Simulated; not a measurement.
## Charge state 0 of Ru_Al in AlN (F-43m)

One charge state (0) of a substitutional impurity in AlN (F-43m), run in a cell of 54 host atoms with 1 Al taken out and 1 Ru put in.

Program: an electronic-structure code. Level of theory: plane-wave PAW DFT, r2SCAN; relaxation and single points of a defect supercell. Results are calculated unless marked as measured.

### Step 1. Set-up

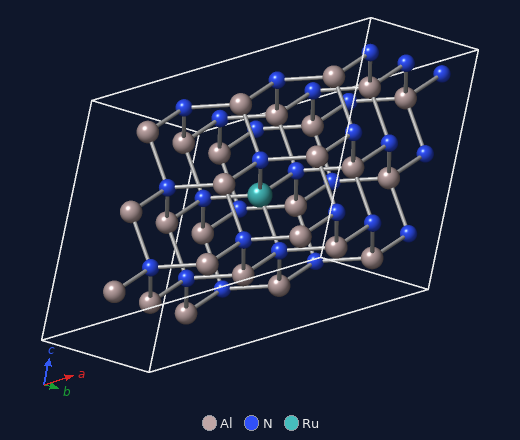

Start, viewed slightly off an axis; aluminium light grey, nitrogen blue, ruthenium teal.

The cell holds 54 atoms: 26 Al, 27 N and 1 Ru. Cell: a = 9.269 Å, b = 9.269 Å, c = 9.269 Å, α = 60.0°, β = 60.0°, γ = 60.0°. It derives from AlN (space group F-43m). Nearest the centre at fractional (0.333, 0.667, 0.667): Ru35 at 0.00 Å, N34 at 1.89 Å, N30 at 1.89 Å, N18 at 1.89 Å, N36 at 1.89 Å, Al23 at 3.09 Å, Al31 at 3.09 Å, Al5 at 3.09 Å.

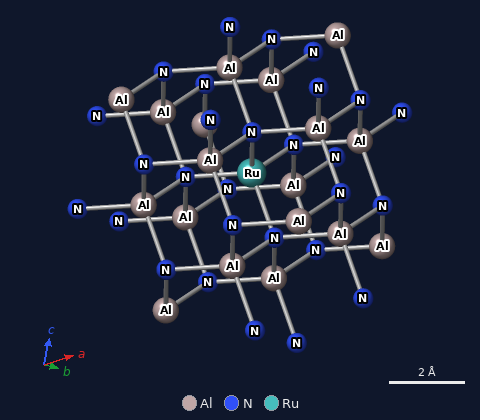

The atoms within 5 Å of the centre.

Coordinates:

```xyz
54
Lattice="0.0000 6.5542 6.5542 6.5542 0.0000 6.5542 6.5542 6.5542 0.0000" Properties=species:S:1:pos:R:3 pbc="T T T"
Al    0.0000    0.0000    0.0000
N     1.0924    1.0924    1.0924
Al    2.1847    2.1847    0.0000
N     3.2771    3.2771    1.0924
Al    4.3695    4.3695    0.0000
N     5.4618    5.4618    1.0924
Al    2.1847    0.0000    2.1847
N     3.2771    1.0924    3.2771
Al    4.3695    2.1847    2.1847
N     5.4618    3.2771    3.2771
Al    6.5542    4.3695    2.1847
N     7.6466    5.4618    3.2771
Al    4.3695    0.0000    4.3695
N     5.4618    1.0924    5.4618
Al    6.5542    2.1847    4.3695
N     7.6466    3.2771    5.4618
Al    8.7389    4.3695    4.3695
N     9.8313    5.4618    5.4618
Al    0.0000    2.1847    2.1847
N     1.0924    3.2771    3.2771
Al    2.1847    4.3695    2.1847
N     3.2771    5.4618    3.2771
Al    4.3695    6.5542    2.1847
N     5.4618    7.6466    3.2771
Al    2.1847    2.1847    4.3695
N     3.2771    3.2771    5.4618
Al    4.3695    4.3695    4.3695
N     5.4618    5.4618    5.4618
Al    6.5542    6.5542    4.3695
N     7.6466    7.6466    5.4618
Al    4.3695    2.1847    6.5542
N     5.4618    3.2771    7.6466
Al    6.5542    4.3695    6.5542
N     7.6466    5.4618    7.6466
Ru    8.7389    6.5542    6.5542
N     9.8313    7.6466    7.6466
Al    0.0000    4.3695    4.3695
N     1.0924    5.4618    5.4618
Al    2.1847    6.5542    4.3695
N     3.2771    7.6466    5.4618
Al    4.3695    8.7389    4.3695
N     5.4618    9.8313    5.4618
Al    2.1847    4.3695    6.5542
N     3.2771    5.4618    7.6466
Al    4.3695    6.5542    6.5542
N     5.4618    7.6466    7.6466
Al    6.5542    8.7389    6.5542
N     7.6466    9.8313    7.6466
Al    4.3695    4.3695    8.7389
N     5.4618    5.4618    9.8313
Al    6.5542    6.5542    8.7389
N     7.6466    7.6466    9.8313
Al    8.7389    8.7389    8.7389
N     9.8313    9.8313    9.8313
```

The host's dielectric constants go in as inputs: 4.64 for the electrons alone, 8.51 with the ions, computed on the host (DFPT, PBEsol, on the r2SCAN cell), and a cell off the functional's own equilibrium shifts the ionic part.

The cell's shortest repeat is 9.3 Å.

The total moment is held at 3 μB.

### Step 2. Geometry, r2SCAN

Random displacements of about 0.05 Å break the site symmetry at the start, so that the relaxation can reach a distorted minimum if there is one. Forces are taken at one point at (¼, ¼, ¼). The moment is locked at 3 μB to get this spin state; other moments, where tried, are runs of their own.

q0_M3.relax/input.yaml

```yaml
crystal:
  lattice:
    - [0.0, 6.55418986, 6.55418986]
    - [6.55418986, 0.0, 6.55418986]
    - [6.55418986, 6.55418986, 0.0]
  atoms:
    - { symbol: Al, position: [0.0, 0.0, 0.0] }
    - { symbol: "N", position: [0.08333333, 0.08333333, 0.08333333] }
    - { symbol: Al, position: [0.0, 0.0, 0.33333333] }
    - { symbol: "N", position: [0.08333333, 0.08333333, 0.41666667] }
    - { symbol: Al, position: [0.0, 0.0, 0.66666667] }
    - { symbol: "N", position: [0.08333333, 0.08333333, 0.75] }
    - { symbol: Al, position: [0.0, 0.33333333, 0.0] }
    - { symbol: "N", position: [0.08333333, 0.41666667, 0.08333333] }
    - { symbol: Al, position: [0.0, 0.33333333, 0.33333333] }
    - { symbol: "N", position: [0.08333333, 0.41666667, 0.41666667] }
    - { symbol: Al, position: [0.0, 0.33333333, 0.66666667] }
    - { symbol: "N", position: [0.08333333, 0.41666667, 0.75] }
    - { symbol: Al, position: [0.0, 0.66666667, 0.0] }
    - { symbol: "N", position: [0.08333333, 0.75, 0.08333333] }
    - { symbol: Al, position: [0.0, 0.66666667, 0.33333333] }
    - { symbol: "N", position: [0.08333333, 0.75, 0.41666667] }
    - { symbol: Al, position: [0.0, 0.66666667, 0.66666667] }
    - { symbol: "N", position: [0.08333333, 0.75, 0.75] }
    - { symbol: Al, position: [0.33333333, 0.0, 0.0] }
    - { symbol: "N", position: [0.41666667, 0.08333333, 0.08333333] }
    - { symbol: Al, position: [0.33333333, 0.0, 0.33333333] }
    - { symbol: "N", position: [0.41666667, 0.08333333, 0.41666667] }
    - { symbol: Al, position: [0.33333333, 0.0, 0.66666667] }
    - { symbol: "N", position: [0.41666667, 0.08333333, 0.75] }
    - { symbol: Al, position: [0.33333333, 0.33333333, 0.0] }
    - { symbol: "N", position: [0.41666667, 0.41666667, 0.08333333] }
    - { symbol: Al, position: [0.33333333, 0.33333333, 0.33333333] }
    - { symbol: "N", position: [0.41666667, 0.41666667, 0.41666667] }
    - { symbol: Al, position: [0.33333333, 0.33333333, 0.66666667] }
    - { symbol: "N", position: [0.41666667, 0.41666667, 0.75] }
    - { symbol: Al, position: [0.33333333, 0.66666667, 0.0] }
    - { symbol: "N", position: [0.41666667, 0.75, 0.08333333] }
    - { symbol: Al, position: [0.33333333, 0.66666667, 0.33333333] }
    - { symbol: "N", position: [0.41666667, 0.75, 0.41666667] }
    - { symbol: Ru, position: [0.33333333, 0.66666667, 0.66666667], spin: 3.0 }
    - { symbol: "N", position: [0.41666667, 0.75, 0.75] }
    - { symbol: Al, position: [0.66666667, 0.0, 0.0] }
    - { symbol: "N", position: [0.75, 0.08333333, 0.08333333] }
    - { symbol: Al, position: [0.66666667, 0.0, 0.33333333] }
    - { symbol: "N", position: [0.75, 0.08333333, 0.41666667] }
    - { symbol: Al, position: [0.66666667, 0.0, 0.66666667] }
    - { symbol: "N", position: [0.75, 0.08333333, 0.75] }
    - { symbol: Al, position: [0.66666667, 0.33333333, 0.0] }
    - { symbol: "N", position: [0.75, 0.41666667, 0.08333333] }
    - { symbol: Al, position: [0.66666667, 0.33333333, 0.33333333] }
    - { symbol: "N", position: [0.75, 0.41666667, 0.41666667] }
    - { symbol: Al, position: [0.66666667, 0.33333333, 0.66666667] }
    - { symbol: "N", position: [0.75, 0.41666667, 0.75] }
    - { symbol: Al, position: [0.66666667, 0.66666667, 0.0] }
    - { symbol: "N", position: [0.75, 0.75, 0.08333333] }
    - { symbol: Al, position: [0.66666667, 0.66666667, 0.33333333] }
    - { symbol: "N", position: [0.75, 0.75, 0.41666667] }
    - { symbol: Al, position: [0.66666667, 0.66666667, 0.66666667] }
    - { symbol: "N", position: [0.75, 0.75, 0.75] }
  host:
    repeats: [3, 3, 3]
    atoms:
      - { symbol: Al, position: [0.0, 0.0, 0.0] }
      - { symbol: "N", position: [0.25, 0.25, 0.25] }
basis:
  ecutwfc: 500
  xc_grid: 2
hamiltonian:
  xc: r2scan
  pseudopotentials: { kind: paw, paw: { folder: soft_1 } }
kpoints:
  mp_grid: { grid: [1, 1, 1], shift: [0.25, 0.25, 0.25] }
magnetization:
  spin_polarized: true
  initial_magnetization: 3
  spin_locking: { lock_magnetization: hard }
scf:
  occupations: { method: fixed }
  max_iter: 100
output:
  forces: true
  charged_corrections:
    epsilon: 4.64
    static_epsilon: 8.51
    defect_position: [0.333333, 0.666667, 0.666667]
relax:
  f_tol: 0.02
  max_steps: 80
  random_displacement: { amplitude: 0.05, seed: 7765 }
checkpoint:
  write: "../q0_M3.relax.run"
  compress: false
  write_wavefunctions: true
  write_every: 100000
```

Launch:

```console
$ dft run input.yaml --threads 4 --pin off --max-ram 7536MiB --backend cpu --events-out ev --progress --plain --runs-dir out
```

Numbers of over 12 decimals in the logs are rounded to 6 here.

The program printed:

```text
[... repeated set-up lines and file paths are left out, and long positions are rounded to six places ...]
Warning: This run holds its total moment fixed (magnetization.spin_locking.lock_magnetization: hard) and mixes its density by anderson or broyden (scf.mixing.algorithm, typed or taken by auto). [...]
Engine: dft, aarch64-unknown-linux-gnu
Pseudopotentials: kind: paw
Pseudopotential: Al, paw, valence charge 3, recommended cutoff 500 eV (meta_gga), soft_1/Al.paw
Pseudopotential: N, paw, valence charge 5, recommended cutoff 500 eV (meta_gga), soft_1/N.paw
Pseudopotential: Ru, paw, valence charge 16, recommended cutoff 500 eV (meta_gga), soft_1/Ru.paw
Functional definition: r2SCAN
  parameter k0 = 0.174
  parameter k1 = 0.065
  parameter a1 = 4.9479
  exchange = r2scan_x(k0 = k0, k1 = k1, a1 = a1)
  correlation = r2scan_c
Crystal: 54 atoms, lattice volume = 563.102 Å³
Basis set: ecut = 500 eV, 14331 PW (Γ), exchange–correlation on 144×144×144 points (8 copies of the dense FFT grid, shifted against one another)
Bands: 170, of which v1, the nominal top of the filled ones, is band 115 counted from 1 (114 counted from 0)
Symmetry: 1 space group operations
k-points: 1
Non-local potential: Al, projectors of the file, l = 0: 2, l = 1: 2, l = 2: 1
Non-local potential: N, projectors of the file, l = 0: 2, l = 1: 2, l = 2: 1
Non-local potential: Ru, projectors of the file, l = 0: 3, l = 1: 2, l = 2: 2, l = 3: 1
PAW form: soft (Blöchl's): semilocal exchange-correlation on the pseudo side does not see the compensation charge
PAW frozen core: Al, regenerated for the run's functional (the file was generated under x = pbe(κ = 0.804, μ = 0.219515), c = pbe(β = 0.066725))
PAW frozen core: N, regenerated for the run's functional (the file was generated under x = pbe(κ = 0.804, μ = 0.219515), c = pbe(β = 0.066725))
PAW frozen core: Ru, regenerated for the run's functional (the file was generated under x = pbe(κ = 0.804, μ = 0.219515), c = pbe(β = 0.066725))
PAW one-centre angular grid: Al, 302 points (default); XC on 160 Gauss nodes
PAW one-centre angular grid: N, 302 points (default); XC on 160 Gauss nodes
PAW one-centre angular grid: Ru, 590 points (default); XC on 160 Gauss nodes
Initial density: superposition of atomic densities (chi_scale 0.1, normalization cell, long waves kept (reshape's long-wave potential 0.03 eV rms))
Starting moments: Σ|m| = 3 μB on 1 of 54 sites
Initial wavefunctions: pseudopotential atomic-orbital guess
Functional: x = r2scan, c = r2scan; τ floored in thin density (d = 2e-4 eV/Å³)
SCF iter   1: F=—  HF=-30435.349521 eV  |F-HF|=—  |Δ(HF+E_count)|=         —  Δρ=7.28e-2 (↑7.28e-2 ↓6.90e-2)  dr2=1.36e2  dr2_τ=3.87e0  dr2_m=1.00e0  M=3.000 μB ∫|m|=3.176 μB  β_m=1.20  ethr=3.10e-3  ⟨swp⟩=5.0  Hψ=1078  notcnv=0  defer=104
preconditioner: auto → Resta (q_TF=auto, 2.348 Å⁻¹)  ε∞=3.4  [insulator: Δε(μ)=0.042 eV  Ē_g=15.077 eV  n_scr=136 (ndim 8)  ℏωp=23.3 eV  f_vac=0.000  ε∞_Penn≈3.4]
spin=Collinear: Resta preconditioning applied to the charge; magnetization (m = ρ↑ − ρ↓) channel mixes plain (no charge-response kernel on spin).
SCF iter   2: F=—  HF=-30409.709034 eV  |F-HF|=—  |Δ(HF+E_count)|=    2.56e1  Δρ=3.58e-2 (↑3.58e-2 ↓3.55e-2)  dr2=3.44e1  dr2_τ=3.75e-1  dr2_m=3.28e-2  M=3.000 μB ∫|m|=3.116 μB  β_m=1.20  ethr=3.10e-3  ⟨swp⟩=3.0  Hψ=599  notcnv=0  defer=106  κ⁻¹=1.0e0(r=1)
SCF iter   3: F=—  HF=-30405.798931 eV  |F-HF|=—  |Δ(HF+E_count)|=    3.91e0  Δρ=1.89e-2 (↑1.86e-2 ↓1.89e-2)  dr2=5.57e0  dr2_τ=5.50e-2  dr2_m=2.17e-2  M=3.000 μB ∫|m|=3.109 μB  β_m=1.20  ethr=3.10e-3  ⟨swp⟩=2.0  Hψ=581  notcnv=0  defer=103  κ⁻¹=7.8e-2(r=2)
SCF iter   4: F=—  HF=-30406.356665 eV  |F-HF|=—  |Δ(HF+E_count)|=   5.58e-1  Δρ=1.22e-2 (↑1.20e-2 ↓1.22e-2)  dr2=1.65e0  dr2_τ=2.46e-2  dr2_m=5.64e-3  M=3.000 μB ∫|m|=3.092 μB  β_m=1.20  ethr=2.43e-3  ⟨swp⟩=3.0  Hψ=587  notcnv=0  defer=106  κ⁻¹=1.0e-2(r=3)
SCF iter   5: F=—  HF=-30406.539004 eV  |F-HF|=—  |Δ(HF+E_count)|=   1.82e-1  Δρ=6.07e-3 (↑5.38e-3 ↓6.07e-3)  dr2=3.49e-1  dr2_τ=6.95e-3  dr2_m=5.25e-3  M=3.000 μB ∫|m|=3.087 μB  β_m=1.20  ethr=7.22e-4  ⟨swp⟩=2.0  Hψ=246  notcnv=0  defer=106  κ⁻¹=3.0e-3(r=4)
SCF iter   6: F=—  HF=-30406.572011 eV  |F-HF|=—  |Δ(HF+E_count)|=   3.30e-2  Δρ=3.26e-3 (↑2.36e-3 ↓3.26e-3)  dr2=7.34e-2  dr2_τ=8.10e-4  dr2_m=2.19e-3  M=3.000 μB ∫|m|=3.084 μB  β_m=1.20  ethr=1.52e-4  ⟨swp⟩=2.5  Hψ=473  notcnv=0  defer=106  κ⁻¹=3.0e-4(r=5)
SCF iter   7: F=—  HF=-30406.572463 eV  |F-HF|=—  |Δ(HF+E_count)|=   4.52e-4  Δρ=2.27e-3 (↑1.85e-3 ↓2.27e-3)  dr2=3.77e-2  dr2_τ=3.02e-4  dr2_m=6.31e-4  M=3.000 μB ∫|m|=3.085 μB  β_m=1.20  ethr=3.21e-5  ⟨swp⟩=3.0  Hψ=534  notcnv=0  defer=107  κ⁻¹=1.1e-4(r=6)
SCF iter   8: F=—  HF=-30406.571520 eV  |F-HF|=—  |Δ(HF+E_count)|=   9.42e-4  Δρ=1.21e-3 (↑1.21e-3 ↓7.20e-4)  dr2=6.04e-3  dr2_τ=2.01e-4  dr2_m=1.71e-3  M=3.000 μB ∫|m|=3.088 μB  β_m=1.20  ethr=1.65e-5  ⟨swp⟩=3.0  Hψ=474  notcnv=0  defer=107  κ⁻¹=3.3e-5(r=7)
SCF iter   9: F=—  HF=-30406.579628 eV  |F-HF|=—  |Δ(HF+E_count)|=   8.11e-3  Δρ=1.30e-3 (↑7.77e-4 ↓1.30e-3)  dr2=6.12e-3  dr2_τ=2.61e-4  dr2_m=2.49e-3  M=3.000 μB ∫|m|=3.086 μB  β_m=1.20  ethr=2.64e-6  ⟨swp⟩=2.5  Hψ=574  notcnv=0  defer=107  κ⁻¹=1.3e-5(r=8)
[...]
relax step   5: F+E_penalty+E_count = -30408.89939430 eV  Δ(F+E_penalty+E_count) = -7.437e-3 eV  max|allowed force component| = 1.415e-1 eV/Å  Δτ_max = 0.0204 Å  (8 SCF iters, dr2 threshold 4.21e-6 eV, accepted)
relax step   6: F+E_penalty+E_count = -30408.90233679 eV  Δ(F+E_penalty+E_count) = -2.942e-3 eV  max|allowed force component| = 4.989e-2 eV/Å  Δτ_max = 0.0219 Å  (9 SCF iters, dr2 threshold 1.51e-6 eV, accepted)
relax step   7: F+E_penalty+E_count = -30408.90306032 eV  Δ(F+E_penalty+E_count) = -7.235e-4 eV  max|allowed force component| = 2.673e-2 eV/Å  Δτ_max = 0.0100 Å  (10 SCF iters, accepted)
relax step   8: F+E_penalty+E_count = -30408.90241591 eV  Δ(F+E_penalty+E_count) = +6.444e-4 eV  max|allowed force component| = 7.196e-2 eV/Å  Δτ_max = 0.0114 Å  (11 SCF iters, rejected (line search))
[...]
relax step   9: F+E_penalty+E_count = -30408.90321385 eV  Δ(F+E_penalty+E_count) = -1.535e-4 eV  max|allowed force component| = 7.697e-3 eV/Å  Δτ_max = 0.0030 Å  (11 SCF iters, accepted)
NSCF: frozen V_eff on 1 k-points
the band table was solved once a step of the walk had ended and its energy, with any forces and stress, was formed, with the checks that follow a solve (1923 applications of the Hamiltonian). They found nothing against the state; [...]
iter 1 solved again at ethr=9.45e-12 eV; its pass at ethr=3.10e-3 eV (dr2=2.16e-8 eV) is discarded
SCF iter   1: F=—  HF=-30408.903214 eV  |F-HF|=—  |Δ(HF+E_count)|=         —  Δρ=1.87e-6 (↑1.46e-6 ↓1.87e-6)  dr2=2.16e-8  dr2_τ=8.49e-10  dr2_m=3.38e-9  M=3.000 μB ∫|m|=3.138 μB  β_m=1.20  ethr=9.45e-12  ⟨swp⟩=1.0  Hψ=948  notcnv=0
SCF iter   2: F=-30408.903214 eV  HF=-30408.903214 eV  |F-HF|=3.23e-9  |Δ(HF+E_count)|=   1.68e-8  Δρ=1.57e-6 (↑9.91e-7 ↓1.57e-6)  dr2=1.31e-8  dr2_τ=3.32e-10  dr2_m=1.73e-9  M=3.000 μB ∫|m|=3.138 μB  ethr=9.44e-12  ⟨swp⟩=3.0  Hψ=806  notcnv=0
SCF 10 converged in 2 iterations: F = -30408.903214 eV  dr2 = 1.31e-8
NSCF: frozen V_eff on 1 k-points
the band table was solved once a step of the walk had ended and its energy, with any forces and stress, was formed, with the checks that follow a solve (1319 applications of the Hamiltonian). They found nothing against the state; [...]
SCF converged after 2 iterations
Stability not checked: this state was not tested for a lower state beside it, because the mixer in use, unlike msr1, does not test its closes by its own steps (another_mixer; see scf.mixing.algorithm and scf.lower_state_search)
Magnetization: 3.0000 μB (116.0000 up, 113.0000 down)
Absolute magnetization: 3.1414 μB (∫|ρ↑−ρ↓|, with the PAW one-centre terms)
Spin contamination: 0.0194 ħ² per cell (⟨S²⟩ above its minimum at these occupations)
Per-site moments (μB) at R_I (Å): [(0.000211776, 0.777492), (0.000287564, 0.778931), (9.312993938904668e-5, 0.779728), [... 51 left out ...]
Free energy (F): -30408.903214 eV
Harris-Foulkes:  -30408.903214 eV  (|F-HF|=3.23e-9)
Internal energy: -30408.903214 eV  (E = F + TS)
E sigma→0 (E₀):  -30408.903214 eV
Fermi energy:    9.166091 (↑ 9.166091, ↓ 8.876481) eV
--- Per-component energies (eV) ---
  E_band       = 75.566000
  E_kinetic    = 4703.843656
  E_local      = -8464.621405  (includes V_loc(G=0)·N_el)
  E_nonlocal   = 1585.066801
  E_hartree    = 3205.637794
  E_xc         = -2725.963876
  E_vxc        = -3386.489933  (∫ρ·V_xc dr)
  E_paw        = -19382.076912  (= ΣΔE_a)
  E_vpaw       = -958.709213  (= ΣTr[D̂ρ^β])
  E_aug_tail   = 0.000502  (compensation charges beyond the density's cutoff)
  E_vtau       = 185.200174  (kinetic-family band-sum trace: ∫τ·v_τ [+ j·A + Jᵃ·Aᵃ] dr)
  E_ewald      = -9328.117762
  E_core_change = -2.672012  (= ΣΔE_core)
  E_smearing   = -0.000000  (= −TS)
  E_closure    = 0.000000  (closes the sum)
  Σ components = -30408.903214   (vs F -30408.903214, Δ=0.00e0)
--- Forces (eV/Å), atoms counted from 1 ---
  atom   1  Al     0.00167934     0.00131471    -0.00059009
  atom   2  N      0.00003046    -0.00095127     0.00056278
  [... 2 atoms left out ...]
  atom   5  Al    -0.00011957    -0.00098376    -0.00014502
  [... 7 atoms left out ...]
  atom  13  Al    -0.00054088     0.00317584     0.00076413
  [... 4 atoms left out ...]
  atom  18  N      0.00488469    -0.00758691    -0.00090299
  [... 4 atoms left out ...]
  atom  23  Al     0.00143346    -0.00042659     0.00189258
  [... 6 atoms left out ...]
  atom  30  N     -0.00245795     0.00368045     0.00610866
  atom  31  Al     0.00208059     0.00055918    -0.00112654
  [... 2 atoms left out ...]
  atom  34  N     -0.00354414    -0.00117692    -0.00084253
  atom  35  Ru     0.00012257     0.00063080    -0.00151500
  atom  36  N     -0.00264077     0.00486214    -0.00088197
  [... 16 atoms left out ...]
  atom  53  Al     0.00120806     0.00052524     0.00092993
  [... 1 atom left out ...]
  max |Σ_I F_I| component: 1.42e-2 eV/Å
--- Band table (eV) ---
  k-point 0 ↑: bands = ["-67.0277", "-36.8965", "-36.2781", "-35.8546", [... 162 left out ...] "18.3920", "18.4360", "18.8303", "19.1858"]
  k-point 0 ↓: bands = ["-65.1761", "-34.6915", "-34.5313", "-33.9271", [... 162 left out ...] "18.4707", "18.4984", "18.9068", "19.2191"]
--- Relaxed structure (9 steps of the walk, 8 accepted, 0 SCFs on fresh bases) ---
  F+E_penalty+E_count = -30408.90321385 eV   max|allowed force component| = 7.697e-3 eV/Å
  atoms:
    - { symbol: Al, position: [0.000763, -0.000614, -0.001027] }
    - { symbol: N, position: [0.083870, 0.083374, 0.082294] }
    [... 2 atoms left out ...]
    - { symbol: Al, position: [-0.003192, 0.003100, 0.664176] }
    [... 7 atoms left out ...]
    - { symbol: Al, position: [-0.001472, 0.664337, 0.003437] }
    [... 4 atoms left out ...]
    - { symbol: N, position: [0.062160, 0.750939, 0.754232] }
    [... 4 atoms left out ...]
    - { symbol: Al, position: [0.335989, 0.005054, 0.663406] }
    [... 6 atoms left out ...]
    - { symbol: N, position: [0.418489, 0.402637, 0.756567] }
    - { symbol: Al, position: [0.334566, 0.665985, 0.001408] }
    [... 2 atoms left out ...]
    - { symbol: N, position: [0.421520, 0.757723, 0.402339] }
    - { symbol: Ru, position: [0.319510, 0.670846, 0.692154] }
    - { symbol: N, position: [0.432698, 0.757087, 0.752436] }
    [... 16 atoms left out ...]
    - { symbol: Al, position: [0.675584, 0.665155, 0.662171] }
    [... 1 atom left out ...]
```

Wall time 3.6 min (4 threads of Arm Neoverse V1, shared host); peak memory 1.9 GiB; 14 min of CPU time.

(Continued in part 2 of 2.)

[Logs are printed without paths, hosts, clocks, repeated set-up lines and the standing remarks that a program may print on its own settings, such as how far it seeks lower states.]

[Hosts, paths, dates, database ids (printed as entryN), source tags and the programs' standing remarks are cut or masked in the printed files.]

[A defect's name tells the site on which it was built; relaxed atoms can leave that site.]

[For some hosts the program warned that the k-mesh of the response run may be too coarse for force constants and the static dielectric constant; such warnings are not shown here.]
